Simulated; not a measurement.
# ZrOs: from the listed structure to its properties

Aim: for ZrOs, find the equilibrium cell, see whether it has a gap, which orbitals make up the states near it and how charge is shared and fit an equation of state.

Computed with an electronic-structure code (DFT r2SCAN, scalar-relativistic, plane waves, PAW, unless a step's input says otherwise).

**1. The structure to begin with**

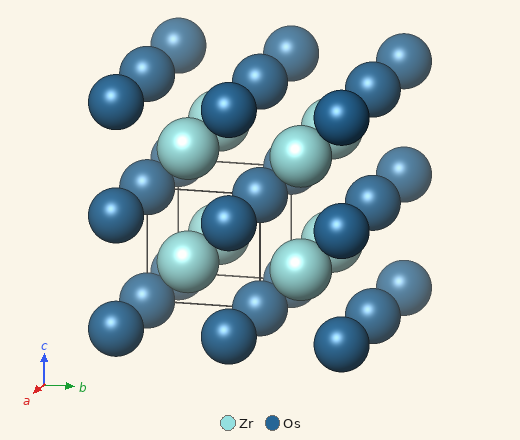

Start, viewed slightly off an axis; zirconium light teal, osmium blue. 2×2×2 cells are drawn. Atoms on the faces are drawn again on the opposite ones.

As a file:

```
CELL_PARAMETERS angstrom
3.26300 0.00000 0.00000
0.00000 3.26300 0.00000
0.00000 0.00000 3.26300
ATOMIC_POSITIONS crystal
Zr 0.50000 0.50000 0.50000
Os 0.00000 0.00000 0.00000
```

Source of the structure: the Crystallography Open Database.

**2. A first look at the start**

The input, input.yaml:

```yaml
crystal:
  lattice:
    - [3.263, 0.0, 0.0]
    - [0.0, 3.263, 0.0]
    - [0.0, 0.0, 3.263]
  atoms:
    - { symbol: Zr, position: [0.5, 0.5, 0.5] }
    - { symbol: Os, position: [0.0, 0.0, 0.0] }
basis:
  ecutwfc: 500
kpoints:
  mp_grid: { grid: [6, 6, 6] }
hamiltonian:
  xc: r2scan
scf:
  occupations: { method: gaussian, width: 0.1 }
output:
  forces: true
  stress: true
  eigenvalues: true
```

Launch:

```console
dft run input.yaml --threads 1 --pin off --max-ram 2560MiB --backend cpu --events-out ev --progress --plain --runs-dir out
```

Standard output, cut to the lines that bear on the results:

```text
Warning: RAYON_NUM_THREADS=1 ignored (pool sized by the plan → 1); use --threads N
[...]
Pseudopotentials: kind: paw
Pseudopotential: Zr, paw, valence charge 12, recommended cutoff 500 eV (meta_gga), Zr.paw
Pseudopotential: Os, paw, valence charge 16, recommended cutoff 500 eV (meta_gga), Os.paw
Functional definition: r2SCAN
[...]
Crystal: 2 atoms, lattice volume = 34.742 Å³
Basis set: ecut = 500 eV, 895 PW (Γ), exchange–correlation on 96×96×96 points (64 copies of the dense FFT grid, shifted against one another)
Bands: 18, of which v1, the nominal top of the filled ones, is band 14 counted from 1 (13 counted from 0)
Symmetry: 48 space group operations
Space group: Pm-3m (ITA 221), of the structure as read, at distance tolerance 3.3e-5 Å
k-points: 20 of 216
[...]
SCF iter   1: F=—  HF=-15593.823361 eV  |F-HF|=—  |Δ(HF+E_count)|=         —  Δρ=1.52e-2  dr2=1.32e-1  dr2_τ=6.97e-2  ethr=1.77e-3  ⟨swp⟩=4.2  Hψ=1456  notcnv=0
[...]
SCF iter   8: F=-15593.858976 eV  HF=-15593.858976 eV  |F-HF|=3.93e-10  |Δ(HF+E_count)|=   6.00e-9  Δρ=1.86e-6  dr2=1.21e-9  dr2_τ=8.40e-11  ethr=3.57e-10  ⟨swp⟩=5.0  Hψ=1544  notcnv=0
[...]
SCF converged after 8 iterations
Free energy (F): -15593.858976 eV
[...]
E sigma→0 (E₀):  -15593.857198 eV
Entropy (-TS):   -0.003557 eV (-1.779 meV/atom)
Fermi energy:    19.971537 eV
[...]
--- Forces (eV/Å), atoms counted from 1 ---
  atom   1  Zr     0.00000000    -0.00000000     0.00000000
  atom   2  Os     0.00000000    -0.00000000    -0.00000000
[...]
--- Stress (GPa, compression-positive) ---
        2.701275      -0.000000       0.000000
        0.000000       2.701275       0.000000
        0.000000       0.000000       2.701275
  P = ⅓ Tr σ = 2.7013 GPa (27.013 kbar)
--- Band table (eV; the first three rows and the last of 20) ---
  k-point 0: bands = ["-68.1558", "-30.6393", "-26.9452", "-26.9452", "-26.9452", "-7.7853", "-7.7853", "-7.7853", "11.4204", "14.4497", "14.4497", "18.0567", "18.0567", "18.0567", "22.2439", "22.2439", "25.2589", "25.2589"]
[...]
```

Wall time 2.4 s (1 thread of an Arm CPU, shared host); peak memory 0.35 GiB.

From the probe: pressure 2.7 GPa, largest force 0.00 eV/Å, gap on this mesh none (metal). The gap decides the next run's mesh: 14×14×14 points.

**3. The relaxation**

Changes to input.yaml since step 2:

```diff
@@ -11,3 +11,3 @@
 kpoints:
-  mp_grid: { grid: [6, 6, 6] }
+  mp_grid: { grid: [14, 14, 14] }
 hamiltonian:
@@ -20 +20,6 @@
   eigenvalues: true
+relax:
+  adjacent_minimum: "off"
+  f_tol: 0.005
+  max_steps: 80
+  cell: { stress_tol: 0.05 }
```

Launch:

```console
dft run input.yaml --threads 1 --pin off --max-ram 2560MiB --backend cpu --events-out ev --progress --plain --runs-dir out
```

Standard output:

```text
Warning: RAYON_NUM_THREADS=1 ignored (pool sized by the plan → 1); use --threads N
Engine: dft, aarch64-unknown-linux-gnu
Pseudopotentials: kind: paw
Pseudopotential: Zr, paw, valence charge 12, recommended cutoff 500 eV (meta_gga), Zr.paw
Pseudopotential: Os, paw, valence charge 16, recommended cutoff 500 eV (meta_gga), Os.paw
Functional definition: r2SCAN
  parameter k0 = 0.174
  parameter k1 = 0.065
  parameter a1 = 4.9479
  exchange = r2scan_x(k0 = k0, k1 = k1, a1 = a1)
  correlation = r2scan_c
Crystal: 2 atoms, lattice volume = 34.742 Å³
Basis set: ecut = 500 eV, 895 PW (Γ), exchange–correlation on 96×96×96 points (64 copies of the dense FFT grid, shifted against one another)
Bands: 18, of which v1, the nominal top of the filled ones, is band 14 counted from 1 (13 counted from 0)
Symmetry: 48 space group operations
Space group: Pm-3m (ITA 221), of the structure as read, at distance tolerance 3.3e-5 Å
k-points: 120 of 2744
Non-local potential: Zr, projectors of the file, l = 0: 3, l = 1: 2, l = 2: 2, l = 3: 2
Non-local potential: Os, projectors of the file, l = 0: 3, l = 1: 2, l = 2: 2, l = 3: 1
PAW form: soft (Blöchl's): semilocal exchange-correlation on the pseudo side does not see the compensation charge
PAW frozen core: Zr, regenerated for the run's functional (the file was generated under x = pbe(κ = 0.804, μ = 0.2195149727645171), c = pbe(β = 0.06672455060314922))
PAW frozen core: Os, regenerated for the run's functional (the file was generated under x = pbe(κ = 0.804, μ = 0.2195149727645171), c = pbe(β = 0.06672455060314922))
PAW one-centre angular grid: Zr, 590 points (default); XC on 160 Gauss nodes
PAW one-centre angular grid: Os, 590 points (default); XC on 160 Gauss nodes
Initial density: superposition of atomic densities (neutral atoms: chi_scale 0, normalization atom), corrected by the library's trained network
Initial wavefunctions: pseudopotential atomic-orbital guess
Functional: x = r2scan, c = r2scan; τ floored in thin density (d = 2e-4 eV/Å³)
SCF iter   1: F=—  HF=-15593.904835 eV  |F-HF|=—  |Δ(HF+E_count)|=         —  Δρ=1.95e-2  dr2=2.56e-1  dr2_τ=7.31e-2  ethr=1.77e-3  ⟨swp⟩=4.1  Hψ=8764  notcnv=0
preconditioner: auto → none  [metal: Δε(μ)=0.005 eV  Ē_g=5.670 eV  σ=0.100 eV  W_gap=0.03  n_scr=6 (ndim 8)  ℏωp=21.8 eV  f_vac=0.000  D(μ)=0.34/eV (n_scr^D=0)  sad-step TF]
SCF iter   2: F=—  HF=-15593.914281 eV  |F-HF|=—  |Δ(HF+E_count)|=   9.45e-3  Δρ=5.15e-3  dr2=4.70e-3  dr2_τ=1.65e-2  ethr=9.14e-4  ⟨swp⟩=2.0  Hψ=3596  notcnv=0  defer=2
SCF iter   3: F=—  HF=-15593.917679 eV  |F-HF|=—  |Δ(HF+E_count)|=   3.40e-3  Δρ=2.34e-3  dr2=7.34e-4  dr2_τ=2.43e-4  ethr=1.68e-5  ⟨swp⟩=2.0  Hψ=3703  notcnv=0  defer=2
SCF iter   4: F=—  HF=-15593.918124 eV  |F-HF|=—  |Δ(HF+E_count)|=   4.45e-4  Δρ=6.45e-4  dr2=9.76e-5  dr2_τ=1.96e-5  ethr=2.62e-6  ⟨swp⟩=3.0  Hψ=3859  notcnv=0  defer=2
SCF iter   5: F=—  HF=-15593.918134 eV  |F-HF|=—  |Δ(HF+E_count)|=   1.01e-5  Δρ=9.28e-5  dr2=8.19e-7  dr2_τ=1.55e-7  ethr=3.49e-7  ⟨swp⟩=2.7  Hψ=3477  notcnv=0  defer=2
SCF iter   6: F=-15593.918135 eV  HF=-15593.918135 eV  |F-HF|=1.60e-8  |Δ(HF+E_count)|=   8.66e-7  Δρ=9.00e-6  dr2=4.19e-8  dr2_τ=4.10e-9  ethr=3.57e-10  ⟨swp⟩=5.9  Hψ=10094  notcnv=0
SCF 1 converged in 6 iterations: F = -15593.918135 eV  dr2 = 4.19e-8
relax step   1: F+E_penalty+E_count = -15593.91813533 eV  Δ(F+E_penalty+E_count) = +0.000e0 eV  max|allowed force component| = 1.420e-29 eV/Å  Δτ_max = 0.0000 Å  P = +2.019 GPa  Ω = 34.742 Å³  (6 SCF iters, dr2 threshold 1.00e-7 eV, accepted)
Crystal: 2 atoms, lattice volume = 36.058 Å³
Basis set: ecut = 500 eV, 925 PW (Γ), exchange–correlation on 96×96×96 points (64 copies of the dense FFT grid, shifted against one another)
Initial density: handed on by an earlier stage of this run
Initial wavefunctions: those handed on with the density
iter 1 solved again at ethr=4.19e-5 eV; its pass at ethr=3.10e-3 eV (dr2=1.17e-2 eV) is discarded
SCF iter   1: F=—  HF=-15593.839792 eV  |F-HF|=—  |Δ(HF+E_count)|=         —  Δρ=4.24e-3  dr2=1.28e-2  dr2_τ=4.83e-2  ethr=4.19e-5  ⟨swp⟩=1.0  Hψ=12080  notcnv=0
preconditioner: auto → none  [insulator: Δε(μ)=0.101 eV  Ē_g=5.369 eV  σ=0.100 eV  W_gap=0.51  n_scr=6 (ndim 8)  ℏωp=21.4 eV  f_vac=0.000  D(μ)=0.32/eV (n_scr^D=0)  ε∞_Penn≈16.9]
SCF iter   2: F=—  HF=-15593.908813 eV  |F-HF|=—  |Δ(HF+E_count)|=   6.90e-2  Δρ=8.52e-3  dr2=5.37e-2  dr2_τ=7.96e-3  ethr=4.19e-5  ⟨swp⟩=2.0  Hψ=4145  notcnv=0  recentre
SCF iter   3: F=—  HF=-15593.900621 eV  |F-HF|=—  |Δ(HF+E_count)|=   8.19e-3  Δρ=8.66e-4  dr2=1.19e-4  dr2_τ=3.73e-5  ethr=4.19e-5  ⟨swp⟩=2.0  Hψ=2888  notcnv=0
SCF iter   4: F=—  HF=-15593.900745 eV  |F-HF|=—  |Δ(HF+E_count)|=   1.24e-4  Δρ=2.87e-4  dr2=1.67e-5  dr2_τ=8.19e-6  ethr=4.26e-7  ⟨swp⟩=2.0  Hψ=3713  notcnv=0
SCF iter   5: F=—  HF=-15593.900750 eV  |F-HF|=—  |Δ(HF+E_count)|=   4.60e-6  Δρ=1.00e-4  dr2=4.02e-6  dr2_τ=3.63e-7  ethr=5.96e-8  ⟨swp⟩=2.2  Hψ=3477  notcnv=0
SCF iter   6: F=—  HF=-15593.900750 eV  |F-HF|=—  |Δ(HF+E_count)|=   1.38e-7  Δρ=6.52e-5  dr2=1.40e-6  dr2_τ=1.78e-7  ethr=1.44e-8  ⟨swp⟩=1.0  Hψ=2160  notcnv=0
SCF iter   7: F=—  HF=-15593.900750 eV  |F-HF|=—  |Δ(HF+E_count)|=   1.14e-7  Δρ=3.03e-5  dr2=2.62e-7  dr2_τ=3.53e-8  ethr=5.01e-9  ⟨swp⟩=1.2  Hψ=2279  notcnv=0
SCF iter   8: F=-15593.900750 eV  HF=-15593.900750 eV  |F-HF|=3.71e-9  |Δ(HF+E_count)|=   6.33e-8  Δρ=5.97e-6  dr2=9.79e-9  dr2_τ=1.42e-9  ethr=7.14e-10  ⟨swp⟩=4.0  Hψ=6583  notcnv=0
SCF 2 converged in 8 iterations: F = -15593.900750 eV  dr2 = 9.79e-9
relax step   2: F+E_penalty+E_count = -15593.90074995 eV  Δ(F+E_penalty+E_count) = +1.739e-2 eV  max|allowed force component| = 1.262e-29 eV/Å  Δτ_max = 0.0000 Å  P = -5.766 GPa  Ω = 36.058 Å³  energy of the carried Pulay correction = -9.797e-4 eV  (8 SCF iters, dr2 threshold 2.00e-7 eV, rejected (line search))
Crystal: 2 atoms, lattice volume = 35.074 Å³
iter 1 solved again at ethr=2.52e-5 eV; its pass at ethr=3.10e-3 eV (dr2=7.05e-3 eV) is discarded
SCF iter   1: F=—  HF=-15593.888577 eV  |F-HF|=—  |Δ(HF+E_count)|=         —  Δρ=3.04e-3  dr2=6.52e-3  dr2_τ=2.62e-2  ethr=2.52e-5  ⟨swp⟩=1.0  Hψ=12132  notcnv=0
preconditioner: auto → none  [metal: Δε(μ)=0.008 eV  Ē_g=5.508 eV  σ=0.100 eV  W_gap=0.04  n_scr=6 (ndim 8)  ℏωp=21.7 eV  f_vac=0.000  D(μ)=0.34/eV (n_scr^D=0)]
SCF iter   2: F=—  HF=-15593.923717 eV  |F-HF|=—  |Δ(HF+E_count)|=   3.51e-2  Δρ=5.88e-3  dr2=2.48e-2  dr2_τ=3.72e-3  ethr=2.33e-5  ⟨swp⟩=2.0  Hψ=3969  notcnv=0  recentre
SCF iter   3: F=—  HF=-15593.919791 eV  |F-HF|=—  |Δ(HF+E_count)|=   3.93e-3  Δρ=6.22e-4  dr2=5.42e-5  dr2_τ=1.91e-5  ethr=2.33e-5  ⟨swp⟩=2.0  Hψ=2879  notcnv=0
SCF iter   4: F=—  HF=-15593.919869 eV  |F-HF|=—  |Δ(HF+E_count)|=   7.81e-5  Δρ=2.11e-4  dr2=6.64e-6  dr2_τ=2.50e-6  ethr=1.94e-7  ⟨swp⟩=2.4  Hψ=3675  notcnv=0
SCF iter   5: F=—  HF=-15593.919880 eV  |F-HF|=—  |Δ(HF+E_count)|=   1.06e-5  Δρ=4.66e-5  dr2=6.30e-7  dr2_τ=9.27e-8  ethr=2.37e-8  ⟨swp⟩=2.3  Hψ=3151  notcnv=0
SCF iter   6: F=—  HF=-15593.919869 eV  |F-HF|=—  |Δ(HF+E_count)|=   1.04e-5  Δρ=2.28e-5  dr2=2.11e-7  dr2_τ=1.59e-8  ethr=2.25e-9  ⟨swp⟩=2.3  Hψ=3226  notcnv=0
SCF iter   7: F=—  HF=-15593.919869 eV  |F-HF|=—  |Δ(HF+E_count)|=   3.11e-8  Δρ=1.07e-5  dr2=3.04e-8  dr2_τ=3.06e-9  ethr=7.54e-10  ⟨swp⟩=1.2  Hψ=2299  notcnv=0
SCF iter   8: F=—  HF=-15593.919869 eV  |F-HF|=—  |Δ(HF+E_count)|=   1.40e-8  Δρ=3.76e-6  dr2=4.11e-9  dr2_τ=3.39e-10  ethr=1.09e-10  ⟨swp⟩=2.1  Hψ=3528  notcnv=0
SCF iter   9: F=—  HF=-15593.919869 eV  |F-HF|=—  |Δ(HF+E_count)|=   1.64e-9  Δρ=1.16e-6  dr2=4.50e-10  dr2_τ=4.45e-11  ethr=1.47e-11  ⟨swp⟩=2.1  Hψ=3208  notcnv=0
SCF iter  10: F=-15593.919869 eV  HF=-15593.919869 eV  |F-HF|=3.64e-12  |Δ(HF+E_count)|=  1.40e-10  Δρ=1.32e-7  dr2=5.36e-12  dr2_τ=5.08e-13  ethr=1.00e-12  ⟨swp⟩=4.1  Hψ=10236  notcnv=0
SCF 3 converged in 10 iterations: F = -15593.919869 eV  dr2 = 5.36e-12
relax step   3: F+E_penalty+E_count = -15593.91986921 eV  Δ(F+E_penalty+E_count) = -1.734e-3 eV  max|allowed force component| = 2.860e-30 eV/Å  Δτ_max = 0.0000 Å  P = -0.088 GPa  Ω = 35.074 Å³  energy of the carried Pulay correction = -2.507e-4 eV  (10 SCF iters, accepted)
Crystal: 2 atoms, lattice volume = 35.060 Å³
iter 1 solved again at ethr=4.54e-9 eV; its pass at ethr=3.10e-3 eV (dr2=1.27e-6 eV) is discarded
SCF iter   1: F=—  HF=-15593.919877 eV  |F-HF|=—  |Δ(HF+E_count)|=         —  Δρ=4.42e-5  dr2=1.36e-6  dr2_τ=5.49e-6  ethr=4.54e-9  ⟨swp⟩=2.0  Hψ=11770  notcnv=0
preconditioner: auto → none  [metal: Δε(μ)=0.010 eV  Ē_g=5.519 eV  σ=0.100 eV  W_gap=0.06  n_scr=6 (ndim 8)  ℏωp=21.7 eV  f_vac=0.000  D(μ)=0.35/eV (n_scr^D=0)]
SCF iter   2: F=—  HF=-15593.919884 eV  |F-HF|=—  |Δ(HF+E_count)|=   7.53e-6  Δρ=8.60e-5  dr2=5.28e-6  dr2_τ=7.96e-7  ethr=4.54e-9  ⟨swp⟩=2.0  Hψ=3653  notcnv=0  recentre
SCF iter   3: F=-15593.919884 eV  HF=-15593.919884 eV  |F-HF|=6.91e-9  |Δ(HF+E_count)|=   8.32e-7  Δρ=9.31e-6  dr2=1.69e-8  dr2_τ=3.96e-9  ethr=6.85e-11  ⟨swp⟩=3.2  Hψ=8904  notcnv=0
SCF 4 converged in 3 iterations: F = -15593.919884 eV  dr2 = 1.69e-8
relax step   4: F+E_penalty+E_count = -15593.91988354 eV  Δ(F+E_penalty+E_count) = -1.433e-5 eV  max|allowed force component| = 1.315e-29 eV/Å  Δτ_max = 0.0000 Å  P = -0.001 GPa  Ω = 35.060 Å³  energy of the carried Pulay correction = -2.402e-4 eV  (3 SCF iters, dr2 threshold 1.92e-8 eV, accepted)
Initial wavefunctions: pseudopotential atomic-orbital guess (no wavefunctions were taken with the density)
iter 1 solved again at ethr=9.74e-9 eV; its pass at ethr=3.10e-3 eV (dr2=2.73e-6 eV) is discarded
SCF iter   1: F=—  HF=-15593.920097 eV  |F-HF|=—  |Δ(HF+E_count)|=         —  Δρ=1.35e-4  dr2=1.59e-7  dr2_τ=4.87e-7  ethr=9.74e-9  ⟨swp⟩=3.2  Hψ=15723  notcnv=0
preconditioner: auto → none  [metal: Δε(μ)=0.011 eV  Ē_g=5.519 eV  σ=0.100 eV  W_gap=0.06  n_scr=6 (ndim 8)  ℏωp=21.7 eV  f_vac=0.000  D(μ)=0.35/eV (n_scr^D=0)]
SCF iter   2: F=—  HF=-15593.920117 eV  |F-HF|=—  |Δ(HF+E_count)|=   2.05e-5  Δρ=6.75e-5  dr2=3.88e-8  dr2_τ=6.48e-7  ethr=5.67e-10  ⟨swp⟩=2.7  Hψ=3451  notcnv=0
SCF iter   3: F=—  HF=-15593.920125 eV  |F-HF|=—  |Δ(HF+E_count)|=   7.64e-6  Δρ=6.40e-6  dr2=2.60e-8  dr2_τ=4.01e-9  ethr=1.39e-10  ⟨swp⟩=2.1  Hψ=3360  notcnv=0
SCF iter   4: F=—  HF=-15593.920125 eV  |F-HF|=—  |Δ(HF+E_count)|=   2.60e-9  Δρ=2.55e-6  dr2=2.80e-9  dr2_τ=4.37e-10  ethr=9.27e-11  ⟨swp⟩=2.0  Hψ=2746  notcnv=0
SCF iter   5: F=—  HF=-15593.920125 eV  |F-HF|=—  |Δ(HF+E_count)|=  7.48e-10  Δρ=5.91e-7  dr2=5.48e-11  dr2_τ=1.24e-11  ethr=9.99e-12  ⟨swp⟩=2.2  Hψ=2581  notcnv=0
SCF iter   6: F=-15593.920125 eV  HF=-15593.920125 eV  |F-HF|=3.64e-12  |Δ(HF+E_count)|=  9.46e-11  Δρ=8.10e-8  dr2=9.31e-13  dr2_τ=8.85e-14  ethr=1.00e-12  ⟨swp⟩=5.6  Hψ=9354  notcnv=0
SCF 5 converged in 6 iterations: F = -15593.920125 eV  dr2 = 9.31e-13
relax step   5: F+E_penalty+E_count = -15593.92012498 eV  Δ(F+E_penalty+E_count) = -2.414e-4 eV  max|allowed force component| = 2.564e-29 eV/Å  Δτ_max = 0.0000 Å  P = +0.003 GPa  Ω = 35.060 Å³  stress off target by 2.52e-3 GPa  SCF on the basis re-selected at this cell (its energy is not comparable with the rows above)  (6 SCF iters)
basis re-selected at this cell: Δ(F+E_penalty+E_count) = -2.414e-4 eV, ΔP = +0.003 GPa vs the last step (what re-selecting the basis moved, of the pressure what is left beyond the Pulay correction that the steps carried, after the strain that the cell walked since its last selection, with what the two solves' SCF thresholds leave and, on support functions, any second-order correction that the steps lacked; it is no measure of the basis error at this ecutwfc). This SCF's stress stands 2.52e-3 GPa from its target on what of the cell is left free (relax.cell.stress_tol is 5.00e-2 GPa) and its largest allowed force component is 2.56e-29 eV/Å (relax.f_tol is 5.00e-3 eV/Å): within both
SCF converged after 6 iterations
Free energy (F): -15593.920125 eV
Harris-Foulkes:  -15593.920125 eV  (|F-HF|=3.64e-12)
Internal energy: -15593.918373 eV  (E = F + TS)
E sigma→0 (E₀):  -15593.919249 eV
Entropy (-TS):   -0.001752 eV (-0.876 meV/atom)
Fermi energy:    19.644712 eV
--- Per-component energies (eV) ---
  E_band       = -213.660403
  E_kinetic    = 898.255433
  E_local      = -1554.328736  (includes V_loc(G=0)·N_el)
  E_nonlocal   = 76.738548
  E_hartree    = 579.313138
  E_xc         = -409.669191
  E_vxc        = -526.622796  (∫ρ·V_xc dr)
  E_paw        = -12009.654111  (= ΣΔE_a)
  E_vpaw       = -297.223731  (= ΣTr[D̂ρ^β])
  E_aug_tail   = -0.000142  (compensation charges beyond the density's cutoff)
  E_vtau       = 30.894721  (kinetic-family band-sum trace: ∫τ·v_τ [+ j·A + Jᵃ·Aᵃ] dr)
  E_ewald      = -3174.023557
  E_core_change = -0.549754  (= ΣΔE_core)
  E_smearing   = -0.001752  (= −TS)
  E_closure    = -0.000000  (closes the sum)
  Σ components = -15593.920125   (vs F -15593.920125, Δ=0.00e0)
--- Forces (eV/Å), atoms counted from 1 ---
  atom   1  Zr    -0.00000000    -0.00000000     0.00000000
  atom   2  Os    -0.00000000     0.00000000     0.00000000
  max |Σ_I F_I| component: 5.81e-29 eV/Å
--- Stress (GPa, compression-positive) ---
        0.002519      -0.000000       0.000000
       -0.000000       0.002519      -0.000000
        0.000000      -0.000000       0.002519
  P = ⅓ Tr σ = 0.0025 GPa (0.025 kbar)
--- Band table (eV; the first three rows and the last of 120) ---
  k-point 0: bands = ["-68.2634", "-30.9057", "-27.0585", "-27.0585", "-27.0585", "-8.0518", "-8.0518", "-8.0518", "11.2586", "14.3289", "14.3289", "17.9129", "17.9129", "17.9129", "22.0217", "22.0217", "24.9829", "24.9829"]
  k-point 1: bands = ["-68.2632", "-30.9048", "-27.0611", "-27.0580", "-27.0580", "-8.0792", "-8.0511", "-8.0511", "11.3747", "14.3833", "14.4197", "17.8966", "17.8966", "17.9475", "21.8676", "22.0713", "24.4891", "24.4891"]
  k-point 2: bands = ["-68.2629", "-30.9020", "-27.0687", "-27.0566", "-27.0566", "-8.1551", "-8.0491", "-8.0491", "11.7142", "14.5446", "14.6769", "17.8551", "17.8551", "18.0479", "21.4398", "22.1964", "23.5628", "23.5628"]
  k-point 119: bands = ["-68.2556", "-30.7839", "-27.1271", "-27.1271", "-27.1271", "-8.4520", "-8.4520", "-8.4520", "16.4798", "16.4798", "16.4798", "17.3784", "17.3784", "17.3784", "20.4147", "20.4147", "23.7655", "25.1268"]
--- Relaxed structure (4 steps of the walk, 3 accepted, 1 SCFs on fresh bases) ---
  F+E_penalty+E_count = -15593.92012498 eV   max|allowed force component| = 2.564e-29 eV/Å   (the final SCF, on the basis selected at the relaxed cell)
  cell:  # Å, volume = 35.0598 Å³
    - [3.272928937437768, 6.419766481290786e-35, -3.209883240645393e-35]
    - [1.2839532962581572e-34, 3.272928937437768, 1.6049416203226965e-35]
    - [-3.209883240645393e-35, 1.6049416203226965e-35, 3.272928937437768]
  atoms:
    - { symbol: Zr, position: [0.49999999999999994, 0.49999999999999994, 0.49999999999999994] }
    - { symbol: Os, position: [-2.79590465127634e-49, -8.527509186392834e-48, -1.6775427907658035e-48] }
```

Wall time 44 s (1 thread of an Arm CPU, shared host); peak memory 0.45 GiB.

The steps of the relaxation:

```csv
step,energy from step 1 (eV/cell),largest force component (eV/Å),pressure (GPa),volume (Å³)
1,0.0000,0.0000,2.02,34.74
2,0.0174,0.0000,-5.77,36.06
3,-0.0017,0.0000,-0.09,35.07
4,-0.0017,0.0000,0.00,35.06
5,-0.0020,0.0000,0.00,35.06
```

Step 1 is the start. Step 5 repeats the geometry before it on a plane-wave basis chosen anew for that cell, so its energy need not be comparable with the rows above. Step 2 was tried and not accepted.

|  | before | after | change |
| --- | --- | --- | --- |
| a (Å) | 3.263 | 3.273 | +0.3 % |
| b (Å) | 3.263 | 3.273 | +0.3 % |
| c (Å) | 3.263 | 3.273 | +0.3 % |
| volume (Å³/atom) | 17.37 | 17.53 | +0.9 % |
| shortest distance (Å) | 2.826 | 2.834 | +0.3 % |
| space group (0.01 Å) | Pm-3m | Pm-3m | same |

Forces and stress were held to the start's 48 operations: a distortion of lower symmetry was not tested.

(Continued in part 2 of 2.)
